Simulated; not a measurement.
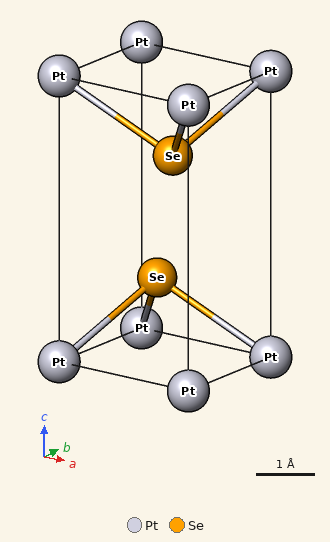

**Figure 1.** The input geometry (ball-and-stick view of the cell of the calculation, seen slightly off an axis).

# Single-point calculation, with input and output: PtSe2

- system: PtSe2 (P-3m1, 3 atoms in the cell)
- method: DFT PBE+D3(BJ), scalar-relativistic, plane waves, PAW, spin-polarised

The structure derives from an entry of the Crystallography Open Database. Figures and captions count atoms from 1; the log counts them from 0 in places.

### Log
```
Engine: dft, x86_64-unknown-linux-gnu
Pseudopotentials: kind: paw
Pseudopotential: Pt, paw, valence charge 18, recommended cutoff 420 eV (normal), Pt.paw
Pseudopotential: Se, paw, valence charge 16, recommended cutoff 420 eV (normal), Se.paw
Functional definition: PBE
  parameter kappa = 0.804
  parameter beta = 0.06672455060314922
  exchange = pbe_x(kappa = kappa, mu = beta*pi^2/3)
  correlation = pbe_c(beta = beta)
Crystal: 3 atoms, lattice volume = 60.796 Å³
Basis set: ecut = 420 eV, 1205 PW (Γ), exchange–correlation on 50×50×72 points (8 copies of the dense FFT grid, shifted against one another)
Bands: 31, of which v1, the nominal top of the filled ones, is band 25 counted from 1 (24 counted from 0)
Symmetry: 12 space group operations
Space group: P-3m1 (ITA 164), of the structure as read, at distance tolerance 3.9e-5 Å
Magnetic group: BNS 164.85 (UNI 1315), of the structure as read, at distance tolerance 3.9e-5 Å
k-points: 24 of 144
Non-local potential: Pt, projectors of the file, l = 0: 3, l = 1: 2, l = 2: 2, l = 3: 1
Non-local potential: Se, projectors of the file, l = 0: 2, l = 1: 2, l = 2: 3, l = 3: 1
PAW form: soft (Blöchl's): semilocal exchange-correlation on the pseudo side does not see the compensation charge
PAW one-centre angular grid: Pt, 590 points (default); XC on 64 Gauss nodes
PAW one-centre angular grid: Se, 590 points (default); XC on 64 Gauss nodes
Initial density: superposition of atomic densities (chi_scale 0.1, normalization cell)
Starting moments: Σ|m| = 1 μB on 1 of 3 sites
Initial wavefunctions: pseudopotential atomic-orbital guess
Functional: x = pbe(κ = 0.804, μ = 0.2195149727645171), c = pbe(β = 0.06672455060314922)
SCF iter   1: F=—  HF=-23464.302580 eV  |F-HF|=—  |Δ(HF+E_count)|=         —  Δρ=6.30e-2 (↑6.30e-2 ↓3.11e-2)  dr2=4.25e0  dr2_m=4.42e-1  M=0.001 μB ∫|m|=0.216 μB  β_m=0.30  ethr=3.10e-3  ⟨swp⟩=5.5  Hψ=5577  notcnv=0
preconditioner: auto → Resta (q_TF=auto, 2.641 Å⁻¹)  ε∞=5.3  [insulator: Δε(μ)=0.289 eV  Ē_g=10.738 eV  σ=0.100 eV  W_gap=0.95  n_scr=22 (ndim 8)  ℏωp=22.3 eV  f_vac=0.017  D(μ)=0.05/eV (n_scr^D=0)  ε∞_Penn≈5.3]
spin=Collinear: Resta preconditioning applied to the charge; magnetization (m = ρ↑ − ρ↓) channel mixes plain (no charge-response kernel on spin).
SCF iter   2: F=—  HF=-23463.680431 eV  |F-HF|=—  |Δ(HF+E_count)|=   6.22e-1  Δρ=3.23e-2 (↑3.23e-2 ↓2.20e-2)  dr2=4.67e-1  dr2_m=2.24e-1  M=0.035 μB ∫|m|=0.156 μB  β_m=0.30  ethr=3.10e-3  ⟨swp⟩=2.1  Hψ=2280  notcnv=0  defer=81
preconditioner: auto → Kerker (q_TF=auto, 2.641 Å⁻¹)  [metal: Δε(μ)=0.060 eV  Ē_g=10.854 eV  σ=0.100 eV  W_gap=0.32  n_scr=22 (ndim 8)  ℏωp=22.3 eV  f_vac=0.019  D(μ)=0.62/eV (n_scr^D=2)]
spin=Collinear: Kerker preconditioning applied to the charge; magnetization (m = ρ↑ − ρ↓) channel mixes plain (no charge-response kernel on spin).
SCF iter   3: F=—  HF=-23463.654550 eV  |F-HF|=—  |Δ(HF+E_count)|=   2.59e-2  Δρ=1.84e-2 (↑1.62e-2 ↓1.84e-2)  dr2=9.88e-2  dr2_m=1.17e-1  M=0.050 μB ∫|m|=0.113 μB  β_m=0.30  ethr=9.33e-4  ⟨swp⟩=2.0  Hψ=1964  notcnv=0  defer=82
SCF iter   4: F=—  HF=-23463.668689 eV  |F-HF|=—  |Δ(HF+E_count)|=   1.41e-2  Δρ=1.13e-2 (↑1.13e-2 ↓1.02e-2)  dr2=9.24e-3  dr2_m=6.31e-2  M=0.038 μB ∫|m|=0.089 μB  β_m=0.30  ethr=1.98e-4  ⟨swp⟩=2.3  Hψ=2232  notcnv=0  defer=80
SCF iter   5: F=—  HF=-23463.675738 eV  |F-HF|=—  |Δ(HF+E_count)|=   7.05e-3  Δρ=8.20e-3 (↑8.20e-3 ↓7.80e-3)  dr2=5.61e-3  dr2_m=3.46e-2  M=0.030 μB ∫|m|=0.070 μB  β_m=0.30  ethr=1.85e-5  ⟨swp⟩=1.7  Hψ=2035  notcnv=0  defer=80
SCF iter   6: F=—  HF=-23463.681282 eV  |F-HF|=—  |Δ(HF+E_count)|=   5.54e-3  Δρ=6.03e-3 (↑6.03e-3 ↓5.72e-3)  dr2=3.35e-4  dr2_m=1.91e-2  M=0.023 μB ∫|m|=0.055 μB  β_m=0.30  ethr=1.12e-5  ⟨swp⟩=2.0  Hψ=2419  notcnv=0  defer=80
SCF iter   7: F=—  HF=-23463.682998 eV  |F-HF|=—  |Δ(HF+E_count)|=   1.72e-3  Δρ=4.40e-3 (↑4.40e-3 ↓4.37e-3)  dr2=1.37e-4  dr2_m=1.07e-2  M=0.018 μB ∫|m|=0.044 μB  β_m=0.30  ethr=6.70e-7  ⟨swp⟩=2.0  Hψ=2423  notcnv=0  defer=80
Mixer restart at iter 7: flushing history
spin-set hold released at iteration 7 (site moments contracting): the magnetisation degrees of freedom join the quasi-Newton model from the next iteration; the mixer history was flushed
SCF iter   8: F=—  HF=-23463.684410 eV  |F-HF|=—  |Δ(HF+E_count)|=   1.41e-3  Δρ=3.29e-3 (↑3.29e-3 ↓3.28e-3)  dr2=1.03e-4  dr2_m=5.97e-3  M=0.014 μB ∫|m|=0.034 μB  β_m=0.65  ethr=2.73e-7  ⟨swp⟩=2.0  Hψ=2419  notcnv=0  defer=80
SCF iter   9: F=—  HF=-23463.686464 eV  |F-HF|=—  |Δ(HF+E_count)|=   2.05e-3  Δρ=2.53e-4 (↑1.72e-4 ↓2.53e-4)  dr2=3.05e-5  dr2_m=2.32e-5  M=0.001 μB ∫|m|=0.005 μB  β_m=0.63  ethr=2.07e-7  ⟨swp⟩=2.3  Hψ=2656  notcnv=0  defer=80
SCF iter  10: F=—  HF=-23463.686480 eV  |F-HF|=—  |Δ(HF+E_count)|=   1.57e-5  Δρ=1.12e-4 (↑1.12e-4 ↓9.73e-5)  dr2=1.08e-5  dr2_m=5.19e-6  M=0.000 μB ∫|m|=0.002 μB  β_m=0.82  ethr=6.10e-8  ⟨swp⟩=2.0  Hψ=2440  notcnv=0  defer=80
SCF iter  11: F=—  HF=-23463.686488 eV  |F-HF|=—  |Δ(HF+E_count)|=   8.32e-6  Δρ=3.66e-5 (↑2.66e-5 ↓3.66e-5)  dr2=5.36e-6  dr2_m=1.88e-7  M=0.000 μB ∫|m|=0.000 μB  β_m=0.85  ethr=2.16e-8  ⟨swp⟩=2.0  Hψ=2215  notcnv=0  defer=80
SCF iter  12: F=—  HF=-23463.686489 eV  |F-HF|=—  |Δ(HF+E_count)|=   7.04e-7  Δρ=1.37e-5 (↑1.16e-5 ↓1.37e-5)  dr2=9.91e-7  dr2_m=2.23e-8  M=-0.000 μB ∫|m|=0.000 μB  β_m=0.93  ethr=1.07e-8  ⟨swp⟩=2.0  Hψ=1782  notcnv=0  defer=80
SCF iter  13: F=—  HF=-23463.686489 eV  |F-HF|=—  |Δ(HF+E_count)|=   2.13e-7  Δρ=7.61e-6 (↑7.61e-6 ↓5.68e-6)  dr2=2.03e-7  dr2_m=1.11e-8  M=-0.000 μB ∫|m|=0.000 μB  β_m=0.96  ethr=1.98e-9  ⟨swp⟩=2.1  Hψ=1930  notcnv=0  defer=80
iter 14 did not close the SCF: its close was put off for a magnetic moment that had not settled (scf_convergence_deferred on its scf_iter line)
SCF iter  14: F=-23463.686489 eV  HF=-23463.686489 eV  |F-HF|=2.62e-9  |Δ(HF+E_count)|=   3.35e-8  Δρ=1.08e-6 (↑1.08e-6 ↓9.64e-7)  dr2=2.83e-9  dr2_m=2.14e-10  M=0.000 μB ∫|m|=0.000 μB  β_m=0.98  ethr=2.00e-10  ⟨swp⟩=8.9  Hψ=6272  notcnv=0
SCF iter  15: F=-23463.686489 eV  HF=-23463.686489 eV  |F-HF|=3.46e-10  |Δ(HF+E_count)|=   2.82e-9  Δρ=3.65e-7 (↑3.59e-7 ↓3.65e-7)  dr2=5.04e-10  dr2_m=4.87e-12  M=0.000 μB ∫|m|=0.000 μB  ethr=5.65e-12  ⟨swp⟩=1.9  Hψ=3891  notcnv=0
WARN: the starting moments were not kept: the SCF closed with an absolute magnetisation of 2.7e-6 μB, where they sum to 1 μB in size (1 site). That is at most 0.1 of that sum. Measured as dr2_m measures the in/out step, that magnetisation stands 1.0e-12 eV from none, at or under the dr2_threshold of 1.0e-7 eV: it is no larger than a step whose dr2_m would equal this threshold. The system may hold no moment; this SCF shows only that its start led to no more than that. To try another start: raise the starting moments (crystal.atoms[].spin, magnetization.per_species, magnetization.initial_magnetization, or on a non-collinear deck that types none of these the spinor_matrix: blocks that start its atoms; where the total moment is fixed, keep their sum and leave initial_magnetization as it is; typed ones take the place of any that the run laid by itself, positive ones on a crystal's lanthanoids without a Hubbard term where scf.initial_density.shell_occupations: [] is typed) or, if the notice of its spin-set hold's release reads "site moments contracting" or "site moments show no strong build", lengthen the hold (scf.mixing.spin_hold: { on: { confirm: 4 } }). Each may lead to a state that holds a moment. A second SCF, from the converged charge density, with the starting moments and any scf.initial_density.shell_occupations laid on it anew, would have followed, and was not run: the deck does not ask for one (magnetization.retry_lost_moments is false, the default). To let it run, set magnetization.retry_lost_moments: true and run the deck again, where that key's refused combinations let it; where memory then withholds it, that run's warning says so.
SCF 1 converged in 15 iterations: F = -23463.686489 eV  dr2 = 5.04e-10
  greatest PAW one-centre occupation: 1.000 electrons in one spin orbital (limit 2), on the Pt atom at site 0 (counted from 0), in its partial waves of l = 0
```

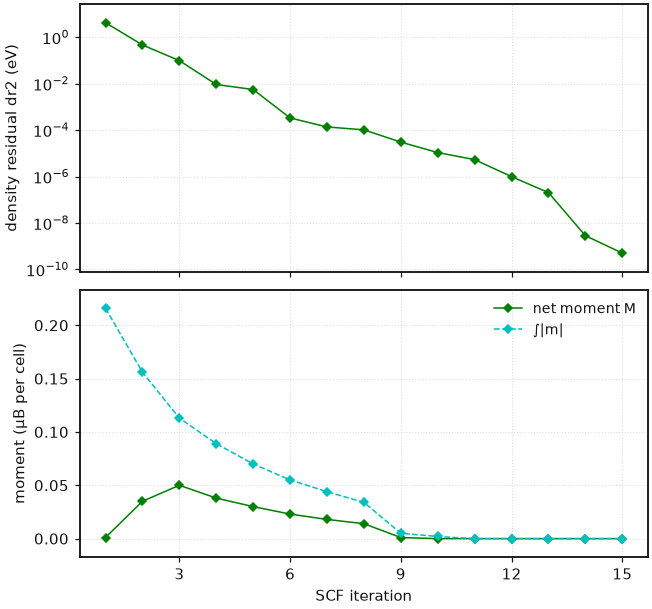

**Figure 2.** Convergence of the self-consistent field: density residual dr2 and magnetic moment against the SCF iteration. The residual falls at every step. The net moment stays at 0.0 μB per cell, and ∫|m| falls to zero.

```
SCF converged after 15 iterations
Magnetization: 0.0000 μB (25.0000 up, 25.0000 down)
Absolute magnetization: 0.0000 μB (∫|ρ↑−ρ↓|, with the PAW one-centre terms)
Spin contamination: 0.0000 ħ² per cell (⟨S²⟩ above its minimum at these occupations)
Per-site moments (μB) at R_I (Å): [(9.192561311001702e-7, 1.0291207112197593), (1.4002007219984406e-7, 1.0291207112197593), (1.4002007200908575e-7, 1.0291207112197596)]
Free energy (F): -23463.686489 eV
Harris-Foulkes:  -23463.686489 eV  (|F-HF|=3.46e-10)
Internal energy: -23463.681163 eV  (E = F + TS)
E sigma→0 (E₀):  -23463.683826 eV
Entropy (-TS):   -0.005326 eV (-1.775 meV/atom)
Fermi energy:    13.323129 eV
--- Per-component energies (eV) ---
  E_band       = -958.383840
  E_kinetic    = 876.379649
  E_local      = -6791.700447  (includes V_loc(G=0)·N_el)
  E_nonlocal   = -990.484936
  E_hartree    = 3150.822294
  E_xc         = -471.386377
  E_vxc        = -500.865683  (∫ρ·V_xc dr)
  E_paw        = -13277.944233  (= ΣΔE_a)
  E_vpaw       = 146.643450  (= ΣTr[D̂ρ^β])
  E_aug_tail   = -0.000985  (compensation charges beyond the density's cutoff)
  E_ewald      = -5957.934834
  E_disp       = -1.431295  (pairwise vdW)
  E_smearing   = -0.005326  (= −TS)
  E_closure    = -0.000000  (closes the sum)
  Σ components = -23463.686489   (vs F -23463.686489, Δ=0.00e0)
--- Forces (eV/Å), atoms counted from 1 ---
  atom   1  Pt    -0.00000000     0.00000000     0.00000000
  atom   2  Se     0.00000000    -0.00000000     0.60000016
  atom   3  Se    -0.00000000     0.00000000    -0.60000016
  max |Σ_I F_I| component: 6.94e-18 eV/Å
--- Stress (GPa, compression-positive) ---
        4.149785       0.000000       0.000000
        0.000000       4.149785       0.000000
        0.000000       0.000000       2.174463
  P = ⅓ Tr σ = 3.4913 GPa (34.913 kbar)
--- Band table (eV; the first three rows and the last of 48) ---
  k-point 0 ↑: bands = ["-86.2271", "-40.4814", "-40.4814", "-40.3863", "-35.2425", "-35.2425", "-35.2401", "-35.2401", "-35.2266", "-35.2266", "-35.2217", "-35.2217", "-35.2169", "-35.2166", "-2.4061", "0.4188", "6.1084", "6.8220", "6.8220", "9.2861", "9.2861", "10.7278", "12.2391", "12.2391", "13.7147", "14.7796", "14.7796", "16.9265", "17.5303", "20.6160", "20.6160"]
  k-point 1 ↑: bands = ["-86.2270", "-40.4814", "-40.4814", "-40.3864", "-35.2424", "-35.2424", "-35.2402", "-35.2402", "-35.2260", "-35.2260", "-35.2222", "-35.2222", "-35.2170", "-35.2165", "-2.1831", "-0.0881", "6.8484", "6.8484", "6.8756", "9.2699", "9.2699", "10.6624", "12.0054", "12.0054", "12.5402", "15.1969", "15.1969", "17.4026", "18.6895", "20.4010", "20.4010"]
  k-point 2 ↑: bands = ["-86.2270", "-40.4814", "-40.4814", "-40.3863", "-35.2423", "-35.2423", "-35.2403", "-35.2403", "-35.2253", "-35.2253", "-35.2230", "-35.2230", "-35.2170", "-35.2165", "-1.8295", "-0.6829", "6.8752", "6.8752", "7.8556", "9.2552", "9.2552", "10.3608", "11.5979", "11.8049", "11.8049", "15.6258", "15.6258", "18.1244", "19.6567", "20.0932", "20.0932"]
  k-point 23 ↓: bands = ["-86.2268", "-40.4886", "-40.4886", "-40.3856", "-35.2418", "-35.2415", "-35.2415", "-35.2403", "-35.2252", "-35.2240", "-35.2240", "-35.2238", "-35.2162", "-35.2162", "-0.3647", "-0.3647", "6.8307", "6.8307", "6.9898", "8.7912", "8.7912", "9.1245", "9.6300", "10.7941", "10.7941", "15.3230", "15.3230", "19.8663", "20.6110", "20.6110", "20.9348"]
--- Löwdin populations: 3 sites ---
  site symbol       q [e]    m [muB]
     0     Pt     17.4805     0.0000
     1     Se     16.1554     0.0000
     2     Se     16.1554     0.0000
  spilling = 0.004174 (of n_electrons = 50.000000)
```

### File populations.tsv
```
# site	symbol	l	j	q_up	q_dn
# orbitals = lowdin
# n_electrons = 50.000000
# spilling = 0.004174
0	Pt	0_5S	-	0.991027	0.991027
0	Pt	0_6S	-	0.385527	0.385527
0	Pt	1_5P	-	2.998982	2.998982
0	Pt	2_5D	-	4.364712	4.364711
1	Se	0_4S	-	0.943604	0.943604
1	Se	1_4P	-	2.134167	2.134167
1	Se	2_3D	-	4.999931	4.999931
2	Se	0_4S	-	0.943604	0.943604
2	Se	1_4P	-	2.134167	2.134167
2	Se	2_3D	-	4.999931	4.999931
```

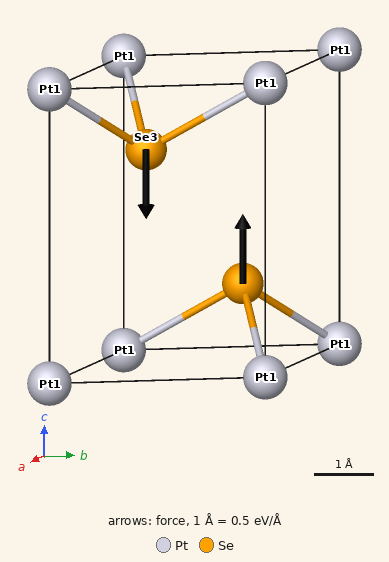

**Figure 3.** Forces on the atoms as black arrows (ball-and-stick view of the cell of the calculation, seen slightly off an axis; atoms are numbered from 1 in the order of the input). The largest act on Se2, Se3 (0.60 eV/Å). The geometry is not a stationary point of this energy.

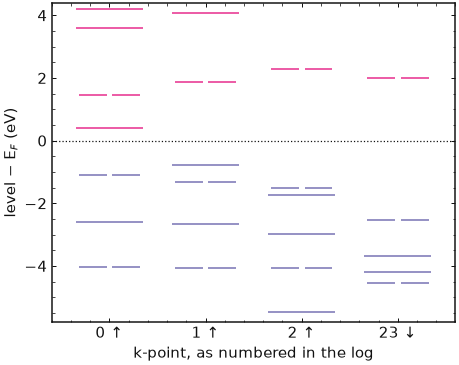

**Figure 4.** Kohn–Sham levels near the Fermi level (dotted) at the few k-points that the log prints; levels within 0.02 eV of each other stand side by side. The system is metallic on the full mesh.

This output came from the following input.

### Input
```yaml
crystal:
  lattice:
    - [3.7240006046, 0.0, 0.0]
    - [-1.8620003023, 3.2250791273, 0.0]
    - [0.0, 0.0, 5.062]
  atoms:
    - { symbol: Pt, position: [0.0, 0.0, 0.0], spin: 1.0 }
    - { symbol: Se, position: [0.3333333333, 0.6666666667, 0.25] }
    - { symbol: Se, position: [0.6666666667, 0.3333333333, 0.75] }
basis:
  ecutwfc: 420
kpoints:
  mp_grid: { grid: [6, 6, 4] }
hamiltonian:
  xc: pbe
  dispersion: d3bj
scf:
  occupations: { method: gaussian, width: 0.1 }
  lower_state_search: "off"
output:
  forces: true
  stress: true
  eigenvalues: true
  populations: true
magnetization:
  spin_polarized: true
```

Launch command:
```bash
dft run input.yaml --threads 1 --pin off --max-ram 2560MiB --backend cpu --events-out ev --progress --plain --runs-dir out
```

### Key numbers

| quantity | value |
| --- | --- |
| outcome | converged |
| space group (tolerance 0.01 Å) | P-3m1 (164) |
| electrons treated | 50 |
| free energy | −23463.6865 eV |
| Fermi energy | 13.323 eV |
| gap on the k-point mesh | none (metallic) |
| net moment of the cell | 0.00 μB |
| integrated absolute moment | 0.00 μB |
| pressure | 3.49 GPa |
| largest force (length of the vector) | 0.600 eV/Å |
| hardware | 1 thread of Intel Xeon @ 2.50GHz (Skylake/Cascade Lake), 189 GiB of memory available, shared host |
| wall time | 17 s |
| peak memory | 0.4 GiB |

Warnings of the run: some starting moments were not kept. Spin–orbit coupling is left out, which matters for Pt.
